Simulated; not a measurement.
# 1H-TaSe₂ bilayer: projected density of states

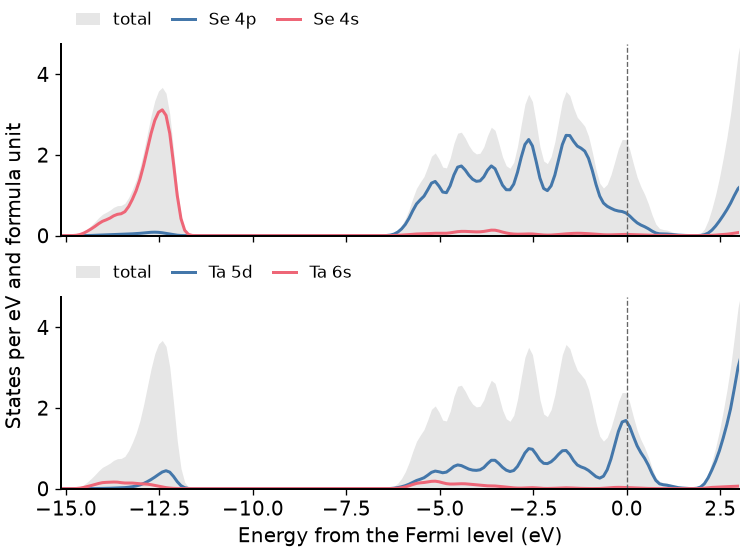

1H-TaSe₂ bilayer, a = 3.440 Å in the plane. Computed with LDA (a plane-wave cutoff of 420 eV and 10 × 10 × 1 k-points). The curves are smoothed (Gaussian, σ = 0.14 eV). Zero is the Fermi level.

At the Fermi level lie 2.6 states per eV and formula unit, mostly Ta 5d (71 %) with Se 4p (23 %). The Fermi level lies at a peak of the curve, which within 1.5 eV falls to 1.2 below and 0.027 above. The tallest filled peak in the plot stands near −12.4 eV and is mainly Se 4s (85 %) with Ta 5d (11 %). From the Fermi level filled states run without a break down to −6.2 eV; the lowest 1 eV of this range is mostly Se 4p (67 %) with Ta 5d (18 %) and Ta 6s (11 %).

The run has no spin–orbit coupling, which matters for Ta. The real material distorts into a charge-density wave below some temperature, which this small cell can't hold.

Measured cost: 9.9 s on 4 threads of AMD EPYC 9B45 (Zen 5), shared host (SCF, states at listed k-points, fields at the nuclei and DOS, LDA, TaSe2, 6 atoms, k-mesh 10×10×1, cutoff 420 eV).
